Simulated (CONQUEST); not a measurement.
Single-point calculation of SnSb

The run: single-point calculation of SnSb (Fm-3m, 4 atoms in the cell). Method and program: Kohn-Sham DFT of a periodic cell, LDA-VWN, PseudoDojo NC LDA, spin-polarised (CONQUEST 1.3).

The structure derives from an entry of the Crystallography Open Database. It belongs to a series of runs on one base structure; here: volume scaled by 0.92.

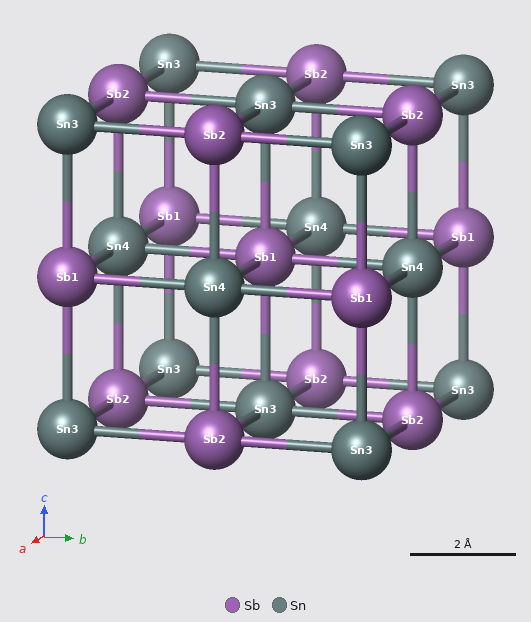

Figure 1. The structure as given in the input (ball-and-stick view of the cell 2 times as large as that of the calculation, set on its symmetry axes, seen slightly off an axis; atoms are numbered from 1 in the order of the input).

**Input**
```
IO.Title SnSb
IO.Coordinates coords.dat
IO.FractionalAtomicCoords T
IO.Iprint 2
IO.Iprint_init 1
General.NumberOfSpecies 2
General.PseudopotentialType hamann
General.FunctionalType -1007
General.DifferentFunctional T
AtomMove.TypeOfRun static
AtomMove.FullStress T
Grid.GridCutoff 120
DM.SolutionMethod diagon
Diag.MPMesh T
Diag.GammaCentred T
Diag.MPMeshX 5
Diag.MPMeshY 5
Diag.MPMeshZ 4
Diag.kT 0.00183747
minE.SCTolerance 1e-6
SC.MaxIters 100
IO.AtomChargeOutput T
Spin.SpinPolarised T
Spin.FixSpin T
SC.LinearMixingFactor 0.3
SC.MaxPulay 8
Spin.Magn 0
%block ChemicalSpeciesLabel
1 121.750 Sb
2 118.710 Sn
%endblock
```

Launched with:
```bash
Conquest
```

**Output**
```
Simulation cell dimensions:     7.9666 a0 x     7.9666 a0 x    11.2665 a0

      Atomic coordinates (a0)
         Atom         X         Y         Z  Species
            1    0.0000    0.0000    5.6332        1
            2    3.9833    3.9833    0.0000        1
            3    0.0000    0.0000    0.0000        2
            4    3.9833    3.9833    5.6332        2

         Monkhorst-Pack mesh:   5 x   5 x   4 gamma-centred
        This calculation includes non-local pseudopotentials,
         with a maximum core radius of      7.49378415

    Job title: SnSb
    Job to be run: static calculation

    Ground state search:
      Support functions represented with PAO basis
      1:1 PAO to SF mapping
      Spin-polarised electrons; population difference fixed at   0.000000
      Solving for the K matrix using diagonalisation
      Using Fermi-Dirac smearing

    Integration grid size:     40 x   40 x   60

    Integration grid spacing:  0.199 a0 x 0.199 a0 x 0.188 a0

    Number of species:  2
    --------------------------------------------------------
    |   #  mass (au)  Charge (e)  SF Rad (a0)  NSF  Label  |
    --------------------------------------------------------
    |   1    121.750      15.000        7.568    9  Sb     |
    |   2    118.710      14.000        7.767    9  Sn     |
    --------------------------------------------------------
          SCF tolerance:                 0.00000100
          SCF iterations:               100

    LibXC version:  6. 2. 2
    Using the LDA functional Slater exchange
    Using the LDA functional Vosko, Wilk & Nusair (VWN5)

           radial cut-off to be used is taken to be max PAO cut-off radius for this species:    7.346847

           greatest ang. mom. for making density from PAOs:  2

           radial cut-off to be used is taken to be max PAO cut-off radius for this species:    7.493784

           greatest ang. mom. for making density from PAOs:  2
    Minimum blocs/proc is     1500. Maximum blocs/proc is     1500
    set_atom_dens: In set_atomic_density, electrons (spin=1):      29.000000000000
    set_atom_dens: In set_atomic_density, electrons (spin=2):      29.000000000000
 matrix_size & matrix_size_padH =           36          36

    Screened ion int: energy:    -254.391733929489 Ha

    new_SC_potl: Starting.  Tolerance:  0.10000E-05

    PulayMixSC: Starting Pulay mixing, A_up =  0.300 A_dn =  0.300
    PulayMixSC: Spin populations are fixed.
          Harris-Foulkes Energy            :      -338.553176740990693 Ha
          GroundState Energy (E-(1/2)TS)   :      -338.553326661416747 Ha
          Free Energy (E-TS)               :      -338.553476581842801 Ha
          DFT Total Energy                 :      -338.548532746683918 Ha
          Total number of electrons        :        57.999999999998408
          Number of electrons spin up      :        28.999999999999204
          Number of electrons spin down    :        28.999999999999204
          Spin polarisation (NeUP - NeDN)  :         0.000000000000000
    PulayMixSC: Pulay iteration     1 residual:              0.46171E-03
          Harris-Foulkes Energy            :      -338.551201364656094 Ha
          GroundState Energy (E-(1/2)TS)   :      -338.551359335398843 Ha
          Free Energy (E-TS)               :      -338.551517306141591 Ha
          DFT Total Energy                 :      -338.550410619961895 Ha
          Total number of electrons        :        58.000020006445453
          Number of electrons spin up      :        29.000010003222727
          Number of electrons spin down    :        29.000010003222727
          Spin polarisation (NeUP - NeDN)  :         0.000000000000000
    PulayMixSC: Pulay iteration     2 residual:              0.23698E-03
          Harris-Foulkes Energy            :      -338.550774532504136 Ha
          GroundState Energy (E-(1/2)TS)   :      -338.550935554508953 Ha
          Free Energy (E-TS)               :      -338.551096576513828 Ha
          DFT Total Energy                 :      -338.550732861219899 Ha
          Total number of electrons        :        58.000045689359851
          Number of electrons spin up      :        29.000022844679926
          Number of electrons spin down    :        29.000022844679926
          Spin polarisation (NeUP - NeDN)  :         0.000000000000000
    PulayMixSC: Pulay iteration     3 residual:              0.86558E-04
          Harris-Foulkes Energy            :      -338.550741909350847 Ha
          GroundState Energy (E-(1/2)TS)   :      -338.550902043326857 Ha
          Free Energy (E-TS)               :      -338.551062177302811 Ha
          DFT Total Energy                 :      -338.550740993047953 Ha
          Total number of electrons        :        58.000067511521962
          Number of electrons spin up      :        29.000033755760981
          Number of electrons spin down    :        29.000033755760981
          Spin polarisation (NeUP - NeDN)  :         0.000000000000000
    PulayMixSC: Pulay iteration     4 residual:              0.56612E-05
          Harris-Foulkes Energy            :      -338.550741494018553 Ha
          GroundState Energy (E-(1/2)TS)   :      -338.550901765177628 Ha
          Free Energy (E-TS)               :      -338.551062036336759 Ha
          DFT Total Energy                 :      -338.550741422835870 Ha
          Total number of electrons        :        58.000067537185771
          Number of electrons spin up      :        29.000033768592886
          Number of electrons spin down    :        29.000033768592886
          Spin polarisation (NeUP - NeDN)  :         0.000000000000000
    PulayMixSC: Pulay iteration     5 residual:              0.15607E-05
          Harris-Foulkes Energy            :      -338.550741116617132 Ha
          GroundState Energy (E-(1/2)TS)   :      -338.550901362662955 Ha
          Free Energy (E-TS)               :      -338.551061608708778 Ha
          DFT Total Energy                 :      -338.550741116485256 Ha
          Total number of electrons        :        58.000068468373485
          Number of electrons spin up      :        29.000034234186742
          Number of electrons spin down    :        29.000034234186742
          Spin polarisation (NeUP - NeDN)  :         0.000000000000000
    PulayMixSC: Pulay iteration     6 residual:              0.66878E-07
    PulayMixSC: Reached SCF tolerance of  0.66878E-07 after      6 iterations
      | Number of electrons (u/d)=        29.000034       29.000034
      |* band energy as 2Tr[K.H] =       -49.097187252967018 Ha
      |  screened ion-ion energy =      -254.391733929489476 Ha
      |  Ha correction           =         0.274649005243404 Ha
      |  XC correction           =       -35.336469902851114 Ha
      | GS Energy as E-(1/2)TS   =      -338.550901362662955 Ha
      | Free Energy as E-TS      =      -338.551061608708778 Ha
      |* Harris-Foulkes energy   =      -338.550741116617132 Ha
      |* DFT total energy        =      -338.550741116485256 Ha
      |  estimated accuracy      =        -0.000000000131877 Ha

    force: Forces on atoms (Ha/a0)
    force:  Atom   X              Y              Z
    force:     1   0.0000000000  -0.0000000000   0.0000000000
    force:     2  -0.0000000000  -0.0000000000   0.0000000000
    force:     3  -0.0000000000   0.0000000000  -0.0000000000
    force:     4  -0.0000000000   0.0000000000  -0.0000000000

    force: Maximum force :        0.00000000(Ha/a0) on atom         1 in z direction
    force: Force Residual:        0.00000000 Ha/a0
    force: Total stress:         -8.09137977     0.00000000     0.00000000 GPa
                             0.00000000    -8.09137977     0.00000000
                             0.00000000     0.00000000    -8.64536757
    force: Average pressure:      8.27604237 GPa

    force: Finished force
    get_E_and_F: Change in energy during last step of electronic optimisation:  0.37740E-06

    BIBLIOGRAPHY: Please consider citing the following references in the conquest.bib file

    CONQUEST:         Bowler2002pt, Miyazaki2004, Nakata2020
    Basis:            Bowler2019
    DM:               Bowler:2006xr
    Pseudopotentials: Hamann2013, Bowler2019
    XC references from LibXC:
      P. A. M. Dirac.,  Math. Proc. Cambridge Philos. Soc. 26, 376 (1930)

    Warnings written to file Conquest_warnings; please check
```

**File coords.dat**
```
    7.9666111449     0.0000000000     0.0000000000
    0.0000000000     7.9666111449     0.0000000000
    0.0000000000     0.0000000000    11.2664895278
4
  0.0000000000   0.0000000000   0.5000000000 1 T T T
  0.5000000000   0.5000000000   0.0000000000 1 T T T
  0.0000000000   0.0000000000   0.0000000000 2 T T T
  0.5000000000   0.5000000000   0.5000000000 2 T T T
```

**Summary**

```tsv
quantity	value
outcome	converged
space group (tolerance 0.01 Å)	Fm-3m (225)
electrons treated	58
free energy	−9212.4437 eV
Fermi energy	−4.155 eV
gap on the k-point mesh	none (metallic)
net moment of the cell	0.00 μB
pressure	8.28 GPa
largest force (length of the vector)	under 0.001 eV/Å
hardware	1 thread of AMD EPYC (Zen 5), 24 GiB of memory available, shared host
wall time	12 s
peak memory	0.47 GiB
```

Further notes kept with the run: read_and_write: Functional in input file differs to pseudopotential but proceeding: -1007 -1012. Points of doubt noted for this run: small atomic basis. The cell is under a pressure of 8.3 GPa at this level, so it is not at its equilibrium volume.
